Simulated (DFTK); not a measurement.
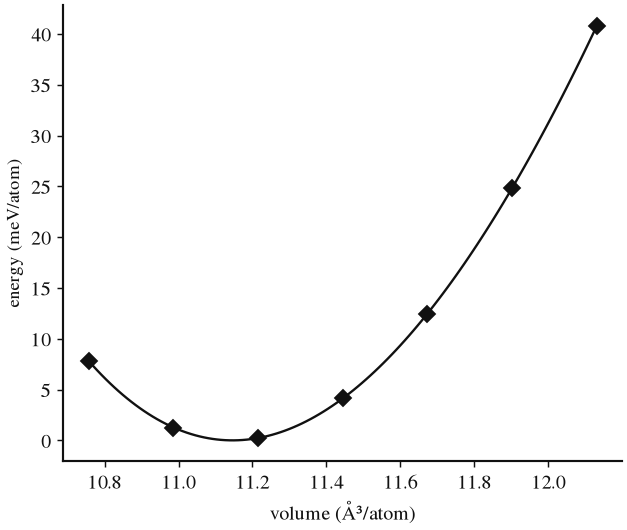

The plot gives the computed energy against volume.

Calculation (DFTK 0.8.2): plane-wave DFT, no spin polarisation; energies at scaled volumes of the given cell, shape and fractions fixed, counted from the fit's minimum, third-order Birch-Murnaghan fit. Level: r2SCAN.

Question: For which of these solids was it computed?
A. PbS, Fm-3m (No. 225)
B. Te, P3_121 (No. 152)
C. GaN, F-43m (No. 216)

Answer: C, GaN: energy from 0.21 meV/atom to 40.77 meV/atom, V0 11.15 Å³/atom, B0 174 GPa. The others give: PbS, energy from 0.33 meV/atom to 27.77 meV/atom, V0 26.39 Å³/atom, B0 59.5 GPa; Te, energy from 0.38 meV/atom to 48.03 meV/atom, V0 34.99 Å³/atom, B0 47 GPa.

For PbS, limits of the calculation: spin-orbit coupling left out, heavy elements.

For Te, limits of the calculation: shape and atomic fractions are frozen while scaling, which makes layered, chain and framework solids too stiff.

Cost: 3 timed runs behind this (r2SCAN equation of state; inputs of 2 to 3 atoms) needed 10 to 22 min of wall time each, on one thread of various AMD EPYC and Intel Xeon processors. Launch command: `julia --threads=1 run.jl`. The hosts were shared, so the times are rough.
